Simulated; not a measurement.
# Vibrational spectrum of crystalline SnP

SnP in the cubic space group Fm3̄m; a = 5.449 Å. The phonons were computed with PBEsol+D3(BJ) from force constants that density-functional perturbation theory gave on 4 × 4 × 4 wavevectors (a plane-wave cutoff of 420 eV and 12 × 12 × 12 k-points), at the computed lattice constants.

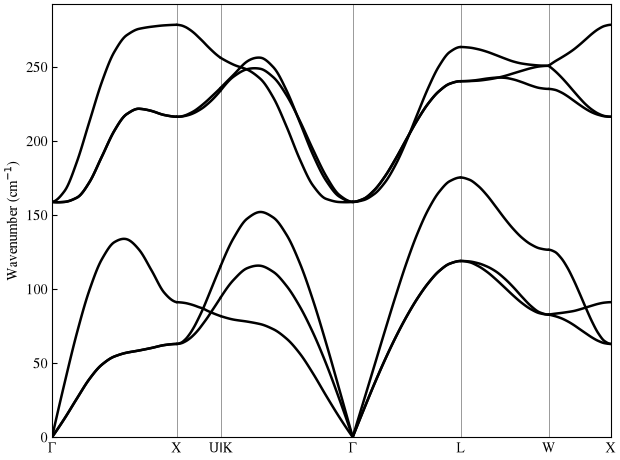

The primitive cell holds two atoms, which makes six branches: three acoustic ones and three optical ones. On the lines shown the spectrum ends at 278 cm⁻¹, at X. The slopes of the acoustic branches next to Γ give speeds of sound towards X of 2.0 km/s for the two transverse waves and 5.9 km/s for the longitudinal one.

```
point              frequencies (cm⁻¹)
    Γ              0.0 (3×), 159 (3×)
    X  62.9 (2×), 91.1, 216 (2×), 278
 U, K  81.7, 94.2, 115, 234, 236, 256
    L    119 (2×), 175, 240 (2×), 263
    W   82.7 (2×), 126, 235, 251 (2×)
```

The run says nothing on whether this crystal structure is the stable one.

Run time: 6.5 min on 4 threads of Arm Neoverse N1, shared host (DFPT phonons, PBEsol+D3(BJ), SnP, 2 atoms, k-mesh 12×12×12, cutoff 420 eV, q-mesh 4×4×4).
